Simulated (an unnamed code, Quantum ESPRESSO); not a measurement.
## BP (F-43m): third-order response

Wanted: vibrational spectra of BP (F-43m) from linear and non-linear response.

Calculated with Quantum ESPRESSO 8.0 development, patched; DFT LDA, scalar-relativistic, plane waves, PseudoDojo norm-conserving pseudopotentials.

Experimental background.

For BP, zinc blende (metal-flux-grown single crystal, 100 K), “Thermal expansion coefficients of high thermal conducting BAs and BP materials” (2019, arxiv:1906.04101) gives, by single-crystal XRD (Mo K-alpha): lattice constant a (cubic a at 100 K) 4.5383 ± 0.0008 Å.

“Boron phosphide under pressure: in situ study by Raman scattering and X-ray diffraction” (2015, arxiv:1505.05714) reports for BP, zinc blende, by Raman scattering, 514.5 nm, backscattering (synthetic BP; powder or crystal not specified, 300 K): Raman mode (TO at Gamma (T2), ambient spectrum) 794 cm⁻¹ [very weak band; the pressure fit in the same paper quotes about 797 cm-1].

### 1. The starting structure

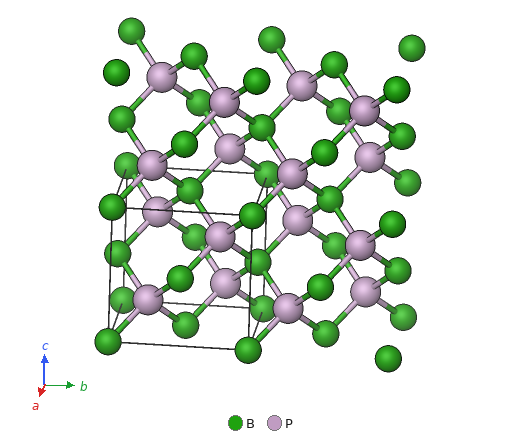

The cell as given, slightly off an axis (boron green, phosphorus pink). 1×2×2 cells are drawn. This picture shows the conventional cell, with its axes. Bonds to atoms that aren't drawn are left out. Some periodic images of atoms are drawn too.

### 2. A first look

Before anything dear is run, a loose run with smearing shows whether this is a metal and how far the cell is from rest.

Contents of probe.in:

```
&control
   calculation = 'scf'
   prefix = 'x'
   outdir = './tmp'
   pseudo_dir = './pseudo'
   tprnfor = .true.
   tstress = .true.
   verbosity = 'high'
/
&system
   ibrav = 2
   celldm(1) = 8.57557715
   nat = 2
   ntyp = 2
   ecutwfc = 76.0
   occupations = 'smearing'
   smearing = 'gaussian'
   degauss = 0.01
/
&electrons
   conv_thr = 1.0d-07
   mixing_beta = 0.7
   electron_maxstep = 100
/
ATOMIC_SPECIES
 B      10.8100  B.upf
 P      30.9738  P.upf
ATOMIC_POSITIONS crystal
 B      0.000000000   0.000000000   0.000000000
 P      0.250000000   0.250000000   0.250000000
K_POINTS automatic
 6 6 6 0 0 0
```

Started as:

```sh
> OMP_NUM_THREADS=1 mpirun -n 2 pw.x -nk 2 -in probe.in > probe.out
```

Output:

```text
[banners, grids, parts of the stress and lines that vanish by symmetry left out]
Program PWSCF v.8.0dev
     bravais-lattice index     =            2
     lattice parameter (alat)  =       8.5756  a.u.
[...]
kinetic-energy cutoff     =      76.0000  Ry
     charge density cutoff     =     304.0000  Ry
     scf convergence threshold =      1.0E-07
[...]
Exchange-correlation= SLA-PW-NOGX-NOGC
                           (   1   4   0   0   0   0   0)
[...]
24 Sym. Ops. (no inversion) found
[...]
(     0          1          0      )
                  (     0          0          1      )
[...]
(  0.0000000  1.0000000  0.0000000 )
                  (  0.0000000  0.0000000  1.0000000 )
[...]
(     1          0         -1      )
                  (     0          0         -1      )
[...]
(  0.0000000  1.0000000  0.0000000 )
[...]
(    -1          0          1      )
                  (    -1          0          0      )
[...]
(  0.0000000  0.0000000  1.0000000 )
                  (  0.0000000 -1.0000000  0.0000000 )
[...]
number of k points=    16  Gaussian smearing, width (Ry)=  0.0100
[...]
End of self-consistent calculation
[...]
the Fermi energy is     9.6465 ev
!    total energy              =     -19.88979683 Ry
[...]
convergence has been achieved in   6 iterations
[...]
atom    1 type  1   force =     0.00000000    0.00000000    0.00000000
     atom    2 type  2   force =    -0.00000000   -0.00000000   -0.00000000
[...]
Total force =     0.000000     Total SCF correction =     0.000000
[...]
total   stress  (Ry/bohr**3)                   (kbar)     P=      -54.65
[...]
XML data file, charge density, pseudopotentials, collected wavefunctions

   JOB DONE.
```

The job ended after 2.5 s (2 MPI ranks of Intel Xeon Platinum 8488C (Sapphire Rapids), shared host; 4.5 s of CPU time).

Numbers from this step:

```yaml
volume_per_atom: 11.68 Å³
pressure: -5.465 GPa
gap_on_the_k_mesh: 1.315 eV
```

A gap of 1.3 eV opens on this mesh, so the crystal is taken as an insulator; the start stands at -5.5 GPa.

### 3. Relaxation

The relaxation runs at a cutoff a fifth above that of the response, since stress converges more slowly with the basis than frequencies do. Forces and stress are brought to rest with tight thresholds.

Contents of relax.in:

```
&control
   calculation = 'vc-relax'
   prefix = 'x'
   outdir = './tmp'
   pseudo_dir = './pseudo'
   tprnfor = .true.
   tstress = .true.
   forc_conv_thr = 2.0d-05
   etot_conv_thr = 1.0d-07
   nstep = 40
/
&system
   ibrav = 2
   celldm(1) = 8.57557715
   nat = 2
   ntyp = 2
   ecutwfc = 91
   occupations = 'fixed'
   nbnd = 6
/
&electrons
   conv_thr = 1.0d-11
   mixing_beta = 0.7
   electron_maxstep = 100
/
&ions
/
&cell
   press_conv_thr = 0.2
/
ATOMIC_SPECIES
 B      10.8100  B.upf
 P      30.9738  P.upf
ATOMIC_POSITIONS crystal
 B      0.000000000   0.000000000   0.000000000
 P      0.250000000   0.250000000   0.250000000
K_POINTS automatic
 8 8 8 0 0 0
```

Started as:

```sh
> OMP_NUM_THREADS=1 mpirun -n 2 pw.x -nk 2 -in relax.in > relax.out
```

Output:

```text
[banners, grids, parts of the stress and lines that vanish by symmetry left out]
[banner, memory and clock lines left out]
Program PWSCF v.8.0dev

[...]
kinetic-energy cutoff     =      91.0000  Ry
     charge density cutoff     =     364.0000  Ry
     scf convergence threshold =      1.0E-11
[...]
energy convergence thresh.=      1.0E-07
     force convergence thresh. =      2.0E-05
     press convergence thresh. =      2.0E-01
     Exchange-correlation= SLA-PW-NOGX-NOGC
                           (   1   4   0   0   0   0   0)
[...]
24 Sym. Ops. (no inversion) found
[...]
number of k points=    29
[...]
c_bands: 1 eigenvalues not converged on the other pools
[...]
End of self-consistent calculation
[...]
highest occupied, lowest unoccupied level (ev):     9.0229   10.2527
!    total energy              =     -19.89097727 Ry
[...]
convergence has been achieved in  10 iterations
[...]
atom    1 type  1   force =     0.00000000    0.00000000    0.00000000
     atom    2 type  2   force =     0.00000000    0.00000000    0.00000000
     Total force =     0.000000     Total SCF correction =     0.000000
[...]
total   stress  (Ry/bohr**3)                   (kbar)     P=      -55.37
[...]
number of bfgs steps    =   0
[...]
CELL_PARAMETERS (alat=  8.57557715)
[...]
ATOMIC_POSITIONS (crystal)
B               -0.0000000000        0.0000000000        0.0000000000
P                0.2500000000        0.2500000000        0.2500000000
[...]
New effective cutoffs (rho, wfc):  369.82   92.73
[...]
End of self-consistent calculation
[...]
highest occupied, lowest unoccupied level (ev):     9.4089   10.6106
!    total energy              =     -19.89196255 Ry
[...]
convergence has been achieved in   7 iterations
[...]
atom    1 type  1   force =    -0.00000000    0.00000000   -0.00000000
     atom    2 type  2   force =     0.00000000    0.00000000    0.00000000
     Total force =     0.000000     Total SCF correction =     0.000000
[...]
total   stress  (Ry/bohr**3)                   (kbar)     P=       -9.32
[...]
number of bfgs steps    =   1
[...]
CELL_PARAMETERS (alat=  8.57557715)
[...]
ATOMIC_POSITIONS (crystal)
B               -0.0000000000       -0.0000000000        0.0000000000
P                0.2500000000        0.2500000000        0.2500000000
[...]
New effective cutoffs (rho, wfc):  371.22   93.08
[...]
End of self-consistent calculation
[...]
highest occupied, lowest unoccupied level (ev):     9.4865   10.6826
!    total energy              =     -19.89198868 Ry
[...]
convergence has been achieved in   9 iterations
[...]
atom    1 type  1   force =     0.00000000   -0.00000000    0.00000000
     atom    2 type  2   force =     0.00000000    0.00000000   -0.00000000
     Total force =     0.000000     Total SCF correction =     0.000000
[...]
total   stress  (Ry/bohr**3)                   (kbar)     P=        0.45
[...]
number of bfgs steps    =   2
[...]
CELL_PARAMETERS (alat=  8.57557715)
[...]
ATOMIC_POSITIONS (crystal)
B                0.0000000000        0.0000000000       -0.0000000000
P                0.2500000000        0.2500000000        0.2500000000
[...]
New effective cutoffs (rho, wfc):  371.15   93.06
[...]
End of self-consistent calculation
[...]
highest occupied, lowest unoccupied level (ev):     9.4830   10.6793
!    total energy              =     -19.89198874 Ry
[...]
convergence has been achieved in   6 iterations
[...]
atom    1 type  1   force =     0.00000000   -0.00000000    0.00000000
     atom    2 type  2   force =     0.00000000    0.00000000   -0.00000000
     Total force =     0.000000     Total SCF correction =     0.000000
[...]
total   stress  (Ry/bohr**3)                   (kbar)     P=       -0.00
[...]
bfgs converged in   4 scf cycles and   3 bfgs steps
[...]
End of BFGS Geometry Optimization
     Final enthalpy           =     -19.8919887407 Ry
     File ./tmp/x.bfgs deleted, as requested
[...]
CELL_PARAMETERS (alat=  8.57557715)
[...]
ATOMIC_POSITIONS (crystal)
B                0.0000000000        0.0000000000       -0.0000000000
P                0.2500000000        0.2500000000        0.2500000000
[...]
Final scf calculation at the relaxed structure.
[...]
kinetic-energy cutoff     =      91.0000  Ry
     charge density cutoff     =     364.0000  Ry
     scf convergence threshold =      1.0E-13
[...]
press convergence thresh. =      2.0E-01
     Exchange-correlation= SLA-PW-NOGX-NOGC
                           (   1   4   0   0   0   0   0)
[...]
24 Sym. Ops. (no inversion) found
[...]
number of k points=    29
[...]
c_bands: 1 eigenvalues not converged on the other pools
[...]
End of self-consistent calculation
[...]
highest occupied, lowest unoccupied level (ev):     9.4830   10.6793
!    total energy              =     -19.89198659 Ry
[...]
convergence has been achieved in  10 iterations
[...]
atom    1 type  1   force =     0.00000000    0.00000000   -0.00000000
     atom    2 type  2   force =     0.00000000   -0.00000000    0.00000000
     Total force =     0.000000     Total SCF correction =     0.000000
[...]
total   stress  (Ry/bohr**3)                   (kbar)     P=       -0.01
[...]
XML data file, charge density, pseudopotentials, collected wavefunctions
```

Run time: 16 s. Hardware: 2 MPI ranks; 32 s of CPU time.

Step by step:

```tsv
step	energy less that of the first step (eV)	largest force (eV/Å)	pressure (GPa)	volume (Å³)
1	0.0000	0.0000	-5.54	23.36
2	-0.0134	0.0000	-0.93	22.71
3	-0.0138	0.0000	0.04	22.58
4	-0.0138	0.0000	0.00	22.59
5	-0.0137	0.0000	0.00	22.59
```

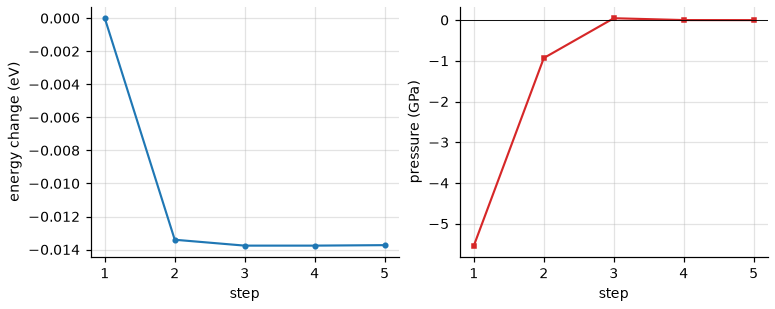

Energy and pressure along the relaxation.

```tsv
conventional cell, symmetrised	before	after	change
a (Å)	4.538	4.487	-1.1 %
b (Å)	4.538	4.487	-1.1 %
c (Å)	4.538	4.487	-1.1 %
volume (Å³/atom)	11.68	11.29	-3.3 %
```

The relaxed structure:

```cif
data_structure
_symmetry_space_group_name_H-M 'P 1'
_symmetry_Int_Tables_number 1
_cell_length_a 3.1730
_cell_length_b 3.1730
_cell_length_c 3.1730
_cell_angle_alpha 60.000
_cell_angle_beta 60.000
_cell_angle_gamma 60.000
_cell_volume 22.59
loop_
_atom_site_label
_atom_site_type_symbol
_atom_site_fract_x
_atom_site_fract_y
_atom_site_fract_z
_atom_site_occupancy
B1 B 0.00000 0.00000 0.00000 1
P2 P 0.25000 0.25000 0.25000 1
```

The last row of the table of steps is pw.x's closing run on a basis chosen anew for the final cell, so its energy can jump.

Read from the output:

* volume per atom: 11.29 Å³
* pressure: -0.001 GPa
* gap on the k-mesh: 1.196 eV

The volume changes by -3.3 % from the cell with which this run began.

### 4. Self-consistent run for the response

Perturbation theory inherits every error of the wavefunctions, so the threshold is set near the limit of the arithmetic. With a gap, occupations are fixed, which also allows the response to an electric field.

Contents of scf.in:

```
&control
   calculation = 'scf'
   prefix = 'x'
   outdir = './tmp'
   pseudo_dir = './pseudo'
   tprnfor = .true.
   tstress = .true.
/
&system
   ibrav = 2
   celldm(1) = 8.4796452
   nat = 2
   ntyp = 2
   ecutwfc = 76.0
   occupations = 'fixed'
   nbnd = 6
/
&electrons
   conv_thr = 1.0d-12
   mixing_beta = 0.7
   electron_maxstep = 100
/
ATOMIC_SPECIES
 B      10.8100  B.upf
 P      30.9738  P.upf
ATOMIC_POSITIONS crystal
 B      0.000000000   0.000000000   0.000000000
 P      0.250000000   0.250000000   0.250000000
K_POINTS automatic
 8 8 8 0 0 0
```

Started as:

```sh
> OMP_NUM_THREADS=1 mpirun -n 2 pw.x -nk 2 -in scf.in > scf.out
```

Output:

```text
[banners, grids, parts of the stress and lines that vanish by symmetry left out]
[banner, memory and clock lines left out]
Program PWSCF v.8.0dev

[...]
kinetic-energy cutoff     =      76.0000  Ry
     charge density cutoff     =     304.0000  Ry
     scf convergence threshold =      1.0E-12
[...]
Exchange-correlation= SLA-PW-NOGX-NOGC
                           (   1   4   0   0   0   0   0)
[...]
24 Sym. Ops. (no inversion) found
[...]
number of k points=    29
[...]
c_bands: 2 eigenvalues not converged on the other pools
[...]
End of self-consistent calculation
[...]
highest occupied, lowest unoccupied level (ev):     9.4832   10.6794
!    total energy              =     -19.89193133 Ry
[...]
convergence has been achieved in  10 iterations
[...]
atom    1 type  1   force =    -0.00000000   -0.00000000   -0.00000000
     atom    2 type  2   force =     0.00000000    0.00000000    0.00000000
     Total force =     0.000000     Total SCF correction =     0.000000
[...]
total   stress  (Ry/bohr**3)                   (kbar)     P=       -0.43
[...]
XML data file, charge density, pseudopotentials, collected wavefunctions
```

Wall time 4 s (2 MPI ranks).

Read from the output:

- pressure: -0.04300 GPa

The cell stands at -0.043 GPa, close enough for phonons.

(Part 1 of 3 ends here.)

[Host names and launcher messages were left out of these logs when they were recorded.]

[Logs are printed without paths, hosts, clocks, repeated set-up lines and the standing remarks that a program may print on its own settings, such as how far it seeks lower states.]

[Hosts, paths, dates, database ids (printed as entryN), source tags and the programs' standing remarks are cut or masked in the printed files.]
